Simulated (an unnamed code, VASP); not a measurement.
# Cross-check of GaAs between VASP and the unnamed code

Aim: how closely do two programs agree when they are given the same cell, functional and k mesh? The cell is a member of a volume series, scaled by 0.98 from a relaxed one, so a pressure remains.

Main program and level: unnamed code; plane waves, with VASP 6.6.1 beside it; single point at LDA.

## Step 1: Starting point

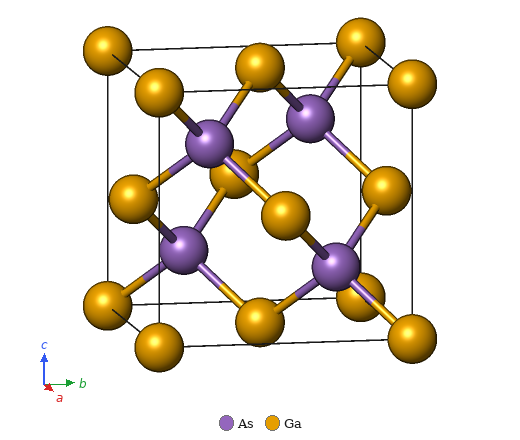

The cell as given, slightly off an axis (arsenic purple, gallium orange). This picture shows the conventional cell, with its axes. Bonds to atoms that aren't drawn are left out. Some periodic images of atoms are drawn too.

## Step 2: VASP: single point, LDA

With cell and atoms fixed, the geometry can't cause a difference; cores, projectors, grids and the points listed under the comparison can.

Lines of VASP's logs that name or quote its potential files are left out.

The input asks for a relaxation, which ended at its first step since no free force or stress exceeded the threshold; so it serves as a single point.

INCAR

```
SYSTEM = GaAs
PREC = Accurate
ENCUT = 500
EDIFF = 1E-07
NELM = 100
ISMEAR = 0
SIGMA = 0.03
LREAL = .FALSE.
ALGO = Normal
GGA = CA
NBANDS = 15
LORBIT = 11
LWAVE = .FALSE.
LCHARG = .FALSE.
KPAR = 4
IBRION = 2
NSW = 50
ISIF = 4
EDIFFG = -0.003
```

POSCAR

```
GaAs
1.0
    0.0000000000      2.7862989203      2.7862989203
    2.7862989203      0.0000000000      2.7862989203
    2.7862989203      2.7862989203      0.0000000000
As Ga
1 1
Direct
    0.7500000000      0.7500000000      0.7500000000
    0.0000000000      0.0000000000      0.0000000000
```

KPOINTS

```
Automatic mesh
0
Gamma
6 6 6
0 0 0
```

The projector-augmented-wave data sets are As and Ga_d (LDA family, release 64).

On the command line:

```console
$ mpirun -np 4 vasp_std
```

Numbers of over 12 decimals in the logs are rounded to 6 here.

Output:

```text
[banner, memory and clock lines left out]
running    4 mpi-ranks, on    1 nodes
 distrk:  each k-point on    1 cores,    4 groups
 distr:  one band on    1 cores,    1 groups

 POSCAR found type information on POSCAR AsGa
 POSCAR found :  2 types and       2 ions
 LDA part: xc-table for (Slater(with rela. corr.)+CA(PZ))
 , standard interpolation
 POSCAR, INCAR and KPOINTS ok, starting setup
 FFT: planning ... GRIDC
 FFT: planning ... GRID_SOFT
 FFT: planning ... GRID
 WAVECAR not read
 entering main loop
       N       E                     dE             d eps       ncg     rms          rms(c)
DAV:   1     0.804343861321E+02    0.80434E+02   -0.88035E+03   480   0.163E+03
DAV:   2    -0.373196281247E+01   -0.84166E+02   -0.81122E+02   550   0.304E+02
DAV:   3    -0.975478937223E+01   -0.60228E+01   -0.60018E+01   550   0.666E+01
DAV:   4    -0.985694775804E+01   -0.10216E+00   -0.10212E+00   600   0.977E+00
DAV:   5    -0.985847583431E+01   -0.15281E-02   -0.15280E-02   578   0.102E+00    0.314E+00
DAV:   6    -0.965966000484E+01    0.19882E+00   -0.23438E-01   734   0.912E+00    0.185E+00
DAV:   7    -0.961386105669E+01    0.45799E-01   -0.72555E-02   659   0.213E+00    0.529E-01
DAV:   8    -0.961064739119E+01    0.32137E-02   -0.97757E-03   599   0.115E+00    0.117E-01
DAV:   9    -0.961061376937E+01    0.33622E-04   -0.74553E-04   635   0.348E-01    0.418E-02
DAV:  10    -0.961061896292E+01   -0.51936E-05   -0.44484E-05   734   0.766E-02    0.221E-02
DAV:  11    -0.961062401888E+01   -0.50560E-05   -0.72367E-06   579   0.429E-02    0.283E-03
DAV:  12    -0.961062388233E+01    0.13655E-06   -0.56498E-07   630   0.114E-02    0.212E-03
DAV:  13    -0.961062388370E+01   -0.13697E-08   -0.75876E-08   415   0.244E-03
   1 F= -.96106239E+01 E0= -.96106239E+01  d E =-.961062E+01
 curvature:   0.00 expect dE= 0.000E+00 dE for cont linesearch  0.000E+00
 trial: gam= 0.00000 g(F)=  0.417E-45 g(S)=  0.107E-33 ort = 0.000E+00 (trialstep = 0.100E+01)
 search vector abs. value=  0.100E-09
 reached required accuracy - stopping structural energy minimisation
```

From OUTCAR (step 2):

```text
ion  position               nearest neighbor table
   1  0.750  0.750  0.750-   2 2.41   2 2.41   2 2.41   2 2.41
   2  0.000  0.000  0.000-   1 2.41   1 2.41   1 2.41   1 2.41

  LATTYP: Found a face centered cubic cell.
 ALAT       =     5.5725978406

 Subroutine GETGRP returns: Found 24 space group operations
 (whereof 24 operations were pure point group operations)

The static configuration has the point symmetry T_d .

 Found     16 irreducible k-points:

   k-points           NKPTS =     16   k-points in BZ     NKDIM =     16   number of bands    NBANDS=     15

   dimension x,y,z NGX =    30 NGY =   30 NGZ =   30
   dimension x,y,z NGXF=    60 NGYF=   60 NGZF=   60

   ENCUT  =  500.0 eV  36.75 Ry    6.06 a.u.   7.18  7.18  7.18*2*pi/ulx,y,z

   NELECT =      18.0000    total number of electrons

 k-points in reciprocal lattice and weights: Automatic mesh
   0.00000000  0.00000000  0.00000000       0.005
   0.16666667  0.00000000  0.00000000       0.037
   0.33333333  0.00000000  0.00000000       0.037
   0.50000000  0.00000000  0.00000000       0.019
   0.16666667  0.16666667  0.00000000       0.028
   0.33333333  0.16666667  0.00000000       0.111
   0.50000000  0.16666667  0.00000000       0.111
  -0.33333333  0.16666667  0.00000000       0.111
  -0.16666667  0.16666667  0.00000000       0.056
[...]
-0.33333333  0.33333333  0.16666667       0.111
  -0.33333333  0.50000000  0.16666667       0.056

 average (electrostatic) potential at core
       1 -53.3834       2 -67.1663

 E-fermi :   4.3923

 k-point     1 :       0.0000    0.0000    0.0000
  band No.  band energies     occupation
    ...
      5     -10.7026      2.00000
      6      -8.8510      2.00000
      7       4.2343      2.00000
      8       4.2343      2.00000
      9       4.2343      2.00000
     10       4.8926      0.00000
     11       7.9100      0.00000
     12       7.9100      0.00000
     13       7.9100      0.00000
     14      11.7098      0.00000
    ...

 k-point     2 :       0.1667    0.0000    0.0000
  band No.  band energies     occupation
    ...
      5     -10.7028      2.00000
      6      -8.5101      2.00000
      7       1.4468      2.00000
      8       3.8237      2.00000
      9       3.8237      2.00000
     10       5.9148      0.00000
     11       8.4875      0.00000
     12       8.4875      0.00000
     13       8.9483      0.00000
     14      13.1112      0.00000
    ...

 k-point     3 :       0.3333    0.0000    0.0000
  band No.  band energies     occupation
    ...
      5     -10.7008      2.00000
      6      -7.6241      2.00000
      7      -1.3580      2.00000
      8       3.2448      2.00000
      9       3.2448      2.00000
     10       5.4404      0.00000
     11       8.9007      0.00000
     12       8.9007      0.00000
     13      11.5294      0.00000
     14      12.9133      0.00000
    ...

  Total        0.4273469      0.4273469      0.4273469      0.0000000      0.0000000      0.0000000
  in kB       15.8262497     15.8262497     15.8262497      0.0000000      0.0000000      0.0000000
  external PRESSURE =      15.8262497 kB  Pullay stress =       0.0000000 kB

  energy-cutoff  :      500.00
  volume of cell :       43.26
      direct lattice vectors                 reciprocal lattice vectors
     0.000000000  2.786298920  2.786298920    -0.179449519  0.179449519  0.179449519
     2.786298920  0.000000000  2.786298920     0.179449519 -0.179449519  0.179449519
     2.786298920  2.786298920  0.000000000     0.179449519  0.179449519 -0.179449519

 POSITION                                       TOTAL-FORCE (eV/Angst)
 -----------------------------------------------------------------------------------
      4.17945      4.17945      4.17945        -0.000000     -0.000000     -0.000000
      0.00000      0.00000      0.00000         0.000000      0.000000      0.000000
 -----------------------------------------------------------------------------------
    total drift:                                0.000000      0.000000      0.000000

  FREE ENERGIE OF THE ION-ELECTRON SYSTEM (eV)
  ---------------------------------------------------
  free  energy   TOTEN  =        -9.6106238837 eV

  energy  without entropy=       -9.6106238837  energy(sigma->0) =       -9.61062388

 reached required accuracy - stopping structural energy minimisation

 total charge
# of ion       s       p       d       tot
------------------------------------------
    1        1.211   1.632   0.034   2.877
    2        0.891   0.853  10.002  11.746
--------------------------------------------------
tot          2.101   2.485  10.036  14.623

[... 3 further parts left out ...]
```

CONTCAR:

```
GaAs
   1.00000000000000
     0.0000000000000000    2.7862989203000001    2.7862989203000001
     2.7862989203000001    0.0000000000000000    2.7862989203000001
     2.7862989203000001    2.7862989203000001    0.0000000000000000
  As              Ga
     1     1
Direct
     0.7500000000000000    0.7500000000000000    0.7500000000000000
     0.0000000000000000    0.0000000000000000    0.0000000000000000
```

## Step 3: unnamed code: single point, LDA

The unnamed code runs on its default PAW (the set named soft_2) files.

The same cell, functional (in two slightly different forms), mesh and smearing now go to the unnamed code, which takes its cutoff from its data sets.

input.yaml

```yaml
crystal:
  lattice:
    - [0.0, 2.78629892, 2.78629892]
    - [2.78629892, 0.0, 2.78629892]
    - [2.78629892, 2.78629892, 0.0]
  atoms:
    - { symbol: As, position: [0.75, 0.75, 0.75] }
    - { symbol: Ga, position: [0.0, 0.0, 0.0] }
hamiltonian:
  xc: lda
  pseudopotentials: { kind: paw }
kpoints:
  mp_grid: { grid: [6, 6, 6] }
scf:
  occupations: { method: gaussian, width: 0.03 }
  n_extra_bands: 4
output:
  forces: true
  stress: true
  eigenvalues: true
  write_density: true
  write_potential: true
  elf: true
  volumetric_format: npy
```

On the command line:

```console
$ dft run input.yaml --threads 2 --pin off --max-ram 4608MiB --backend cpu --events-out ev --progress --plain --runs-dir out
```

Output:

```text
scf.n_extra_bands = 4 over 14 filled bands (N_el = 28.0): the run solves 18 bands
Engine: dft, aarch64-unknown-linux-gnu
Pseudopotentials: kind: paw
Pseudopotential: As, paw, valence charge 15, recommended cutoff 420 eV (normal), As.paw
Pseudopotential: Ga, paw, valence charge 13, recommended cutoff 420 eV (normal), Ga.paw
Functional definition: SPW92
  exchange = slater_x
  correlation = pw_c
Crystal: 2 atoms, lattice volume = 43.263 Å³
Basis set: ecut = 420 eV, 869 PW (Γ)
Bands: 18, of which v1, the nominal top of the filled ones, is band 14 counted from 1 (13 counted from 0)
Symmetry: 24 space group operations
Space group: F-43m (ITA 216), of the structure as read, at distance tolerance 3.5e-5 Å
k-points: 16 of 216 (time reversal used)
Non-local potential: As, projectors of the file, l = 0: 2, l = 1: 2, l = 2: 3, l = 3: 1
Non-local potential: Ga, projectors of the file, l = 0: 2, l = 1: 2, l = 2: 3, l = 3: 1
PAW form: soft (Blöchl's): semilocal exchange-correlation on the pseudo side does not see the compensation charge
PAW frozen core: As, regenerated for the run's functional, and the local potential with it (the file was generated under x = pbe(κ = 0.804, μ = 0.219515), c = pbe(β = 0.066725))
PAW frozen core: Ga, regenerated for the run's functional, and the local potential with it (the file was generated under x = pbe(κ = 0.804, μ = 0.219515), c = pbe(β = 0.066725))
PAW one-centre angular grid: As, 590 points (default); XC on 64 Gauss nodes
PAW one-centre angular grid: Ga, 590 points (default); XC on 64 Gauss nodes
Initial density: superposition of atomic densities (neutral atoms: chi_scale 0, normalization atom), corrected by the library's trained network
Initial wavefunctions: pseudopotential atomic-orbital guess
Functional: x = slater, c = lda
SCF iter   1: F=—  HF=-8481.270104 eV  |F-HF|=—  |Δ(HF+E_count)|=         —  Δρ=4.64e-3  dr2=5.30e-3  ethr=1.77e-3  ⟨swp⟩=5.9  Hψ=1359  notcnv=0
preconditioner: auto → none  [insulator: Δε(μ)=0.587 eV  Ē_g=15.678 eV  σ=0.030 eV  W_gap=1.00  n_scr=14 (ndim 8)  ℏωp=24.0 eV  f_vac=0.075  D(μ)=0.00/eV (n_scr^D=0)  ε∞_Penn≈3.3]
SCF iter   2: F=—  HF=-8481.267632 eV  |F-HF|=—  |Δ(HF+E_count)|=   2.47e-3  Δρ=2.35e-3  dr2=8.51e-4  ethr=1.89e-5  ⟨swp⟩=2.9  Hψ=690  notcnv=0
SCF iter   3: F=—  HF=-8481.267584 eV  |F-HF|=—  |Δ(HF+E_count)|=   4.87e-5  Δρ=6.02e-4  dr2=1.57e-4  ethr=3.04e-6  ⟨swp⟩=2.0  Hψ=424  notcnv=0
SCF iter   4: F=—  HF=-8481.267504 eV  |F-HF|=—  |Δ(HF+E_count)|=   7.96e-5  Δρ=2.30e-4  dr2=9.91e-6  ethr=5.60e-7  ⟨swp⟩=2.0  Hψ=432  notcnv=0
SCF iter   5: F=—  HF=-8481.267501 eV  |F-HF|=—  |Δ(HF+E_count)|=   2.90e-6  Δρ=1.58e-5  dr2=1.23e-7  ethr=3.54e-8  ⟨swp⟩=2.0  Hψ=368  notcnv=0
SCF iter   6: F=-8481.267501 eV  HF=-8481.267501 eV  |F-HF|=2.28e-9  |Δ(HF+E_count)|=   9.31e-9  Δρ=3.13e-6  dr2=2.13e-9  ethr=3.57e-10  ⟨swp⟩=8.1  Hψ=1749  notcnv=0
SCF 1 converged in 6 iterations: F = -8481.267501 eV  dr2 = 2.13e-9
  greatest PAW one-centre occupation: 0.999 electrons in one spin orbital (limit 2), on the As atom at site 0 (counted from 0), in its partial waves of l = 2
SCF converged after 6 iterations
Free energy (F): -8481.267501 eV
Harris-Foulkes:  -8481.267501 eV  (|F-HF|=2.28e-9)
Internal energy: -8481.267501 eV  (E = F + TS)
E sigma→0 (E₀):  -8481.267501 eV
Fermi energy:    8.785777 eV
--- Per-component energies (eV) ---
  E_band       = -309.254783
  E_kinetic    = 221.492261
  E_local      = -3863.847902  (includes V_loc(G=0)·N_el)
  E_nonlocal   = -238.467179
  E_hartree    = 1949.070434
  E_xc         = -148.551444
  E_vxc        = -139.213404  (∫ρ·V_xc dr)
  E_paw        = -3666.762899  (= ΣΔE_a)
  E_vpaw       = -187.359019  (= ΣTr[D̂ρ^β])
  E_aug_tail   = -0.000104  (compensation charges beyond the density's cutoff)
  E_ewald      = -2738.004379
  E_core_change = 3.803710  (= ΣΔE_core)
  E_smearing   = -0.000000  (= −TS)
  E_closure    = -0.000000  (closes the sum)
  Σ components = -8481.267501   (vs F -8481.267501, Δ=0.00e0)
--- Forces (eV/Å), atoms counted from 1 ---
  atom   1  As     0.00000000    -0.00000000    -0.00000000
  atom   2  Ga    -0.00000000    -0.00000000    -0.00000000
  max |Σ_I F_I| component: 1.78e-16 eV/Å
--- Stress (GPa, compression-positive) ---
        1.236254       0.000000       0.000000
        0.000000       1.236254       0.000000
       -0.000000       0.000000       1.236254
  P = ⅓ Tr σ = 1.2363 GPa (12.363 kbar)
--- Band table (eV; the first three rows and the last of 16) ---
  k-point 0: bands = [... 10 lower, -4.6220, 8.4810, 8.4810, 8.4810, 9.0890, 12.1717, 12.1717, 12.1717]
  k-point 1: bands = [... 10 lower, -4.2812, 5.6828, 8.0719, 8.0719, 10.1394, 12.7480, 12.7480, 13.1915]
  k-point 2: bands = [... 10 lower, -3.3976, 2.8860, 7.4943, 7.4943, 9.6702, 13.1623, 13.1623, 15.7713]
  k-point 15: bands = [... 10 lower, -1.8823, 1.5441, 4.9185, 5.0584, 11.6527, 11.9155, 15.6662, 15.9612]
```

The job ended after 1.1 s (2 threads of Arm Neoverse V1, shared host; peak memory 0.3 GiB).

The run ends at a pressure of 1.24 GPa.

## Step 4: Comparison

Known differences besides the PAW data sets themselves: the two LDA forms differ slightly; the data sets hold 28 valence electrons in the unnamed code (default PAW (the set named soft_2) files) and 18 in VASP; the cutoff is 420 eV in the unnamed code and 500 eV in VASP; the unnamed code makes its cores anew for this functional, VASP keeps those of its LDA data sets. Total energies have different zeros and are not compared.

Both answers:

| quantity | unnamed code | VASP | difference |
| --- | --- | --- | --- |
| pressure (GPa) | 1.24 | 1.58 | -0.35 |
| gap on the k mesh (eV) | 0.608 | 0.658 | -0.050 |

## Step 5: Further runs

An all-electron run, which needs no data sets, serves as referee.

| run | difference in gap on the k mesh (eV) |
| --- | --- |
| as above | -0.050 |
| unnamed code's all-electron LAPW method | -0.052 |

The further unnamed-code run took 7.1 s on 2 threads of Arm Neoverse V1, shared host.

## Step 6: unnamed code: single point, LDA

With cell and atoms fixed, the geometry can't cause a difference; cores, projectors, grids and the points listed under the comparison can. The cell compared in this pair holds 45.03 Å³, against 43.26 Å³ for the pair before.

The cell is a member of a volume series, scaled by 1.02 from a relaxed one, so a pressure remains.

Changes to input.yaml since step 3:

```diff
@@ -2,5 +2,5 @@
   lattice:
-    - [0.0, 2.78629892, 2.78629892]
-    - [2.78629892, 0.0, 2.78629892]
-    - [2.78629892, 2.78629892, 0.0]
+    - [0.0, 2.82370337, 2.82370337]
+    - [2.82370337, 0.0, 2.82370337]
+    - [2.82370337, 2.82370337, 0.0]
   atoms:
```

Output:

```text
[...]
Crystal: 2 atoms, lattice volume = 45.028 Å³
Basis set: ecut = 420 eV, 893 PW (Γ)
Bands: 18, of which v1, the nominal top of the filled ones, is band 14 counted from 1 (13 counted from 0)
Symmetry: 24 space group operations
[...]
k-points: 16 of 216 (time reversal used)
[...]
--- Band table (eV; the first three rows and the last of 16) ---
  k-point 0: bands = [... 10 lower, -4.8829, 7.9251, 7.9251, 7.9251, 8.2299, 11.6052, 11.6052, 11.6052]
  k-point 1: bands = [... 10 lower, -4.5620, 5.1395, 7.5402, 7.5402, 9.4186, 12.1546, 12.1546, 12.5038]
  k-point 2: bands = [... 10 lower, -3.7330, 2.4738, 6.9906, 6.9906, 8.9945, 12.5746, 12.5746, 15.0269]
  k-point 15: bands = [... 10 lower, -2.3313, 1.1661, 4.5442, 4.6851, 11.0960, 11.2912, 14.9447, 15.2506]
[key lines of the parts left out:]
SCF converged after 6 iterations
Free energy (F): -8481.264294 eV
Fermi energy:    8.079087 eV
P = ⅓ Tr σ = -1.7065 GPa (-17.065 kbar)
```

Run time: 1.1 s. Hardware: 2 threads; peak memory 0.3 GiB.

The run ends at a pressure of -1.71 GPa.

## Step 7: VASP: single point, LDA

The same cell, functional (in two slightly different forms), mesh and smearing now go to VASP, with its own data sets and cutoff.

The input asks for a relaxation, which ended at its first step since no free force or stress exceeded the threshold; so it serves as a single point.

INCAR is that of step 2.

POSCAR

```
GaAs
1.0
    0.0000000000      2.8237033692      2.8237033692
    2.8237033692      0.0000000000      2.8237033692
    2.8237033692      2.8237033692      0.0000000000
As Ga
1 1
Direct
    0.7500000000      0.7500000000      0.7500000000
    0.0000000000      0.0000000000      0.0000000000
```

KPOINTS is that of step 2.

On the command line:

```console
$ mpirun -np 4 vasp_std
```

Output:

```text
[... set-up lines as in an earlier step ...]
 entering main loop
       N       E                     dE             d eps       ncg     rms          rms(c)
DAV:   1     0.810952757938E+02    0.81095E+02   -0.90183E+03   495   0.161E+03
DAV:   2    -0.290493324383E+01   -0.84000E+02   -0.81023E+02   536   0.315E+02
DAV:   3    -0.973442672081E+01   -0.68295E+01   -0.67972E+01   620   0.712E+01
DAV:   4    -0.984246989278E+01   -0.10804E+00   -0.10802E+00   522   0.986E+00
[...]
DAV:  11    -0.961102101598E+01   -0.52053E-05   -0.70517E-06   564   0.427E-02    0.232E-03
DAV:  12    -0.961102088928E+01    0.12670E-06   -0.51689E-07   606   0.106E-02    0.188E-03
DAV:  13    -0.961102089131E+01   -0.20318E-08   -0.78374E-08   429   0.229E-03
   1 F= -.96110209E+01 E0= -.96110209E+01  d E =-.961102E+01
[...]
reached required accuracy - stopping structural energy minimisation
```

OUTCAR, selected parts (step 7):

```text
  Total       -0.3992402     -0.3992402     -0.3992402     -0.0000000      0.0000000     -0.0000000
  in kB      -14.2055357    -14.2055357    -14.2055357     -0.0000000      0.0000000     -0.0000000
  external PRESSURE =     -14.2055357 kB  Pullay stress =       0.0000000 kB

 POSITION                                       TOTAL-FORCE (eV/Angst)
 -----------------------------------------------------------------------------------
      4.23556      4.23556      4.23556        -0.000000     -0.000000     -0.000000
      0.00000      0.00000      0.00000         0.000000      0.000000      0.000000
 -----------------------------------------------------------------------------------
    total drift:                                0.000000      0.000000      0.000000

  FREE ENERGIE OF THE ION-ELECTRON SYSTEM (eV)
  ---------------------------------------------------
  free  energy   TOTEN  =        -9.6110208913 eV

  energy  without entropy=       -9.6110208913  energy(sigma->0) =       -9.61102089

[... 2 parts as in an earlier step ...]

[... 2 further parts left out ...]
[key lines of the parts left out:]
E-fermi :   4.0495
```

[end of part 1 of 2]

[Lines on the potential files, build, host, timing and source positions are cut from VASP's logs without a mark.]

[Logs are printed without paths, hosts, clocks, repeated set-up lines and the standing remarks that a program may print on its own settings, such as how far it seeks lower states.]

[Hosts, paths, dates, database ids (printed as entryN), source tags and the programs' standing remarks are cut or masked in the printed files.]
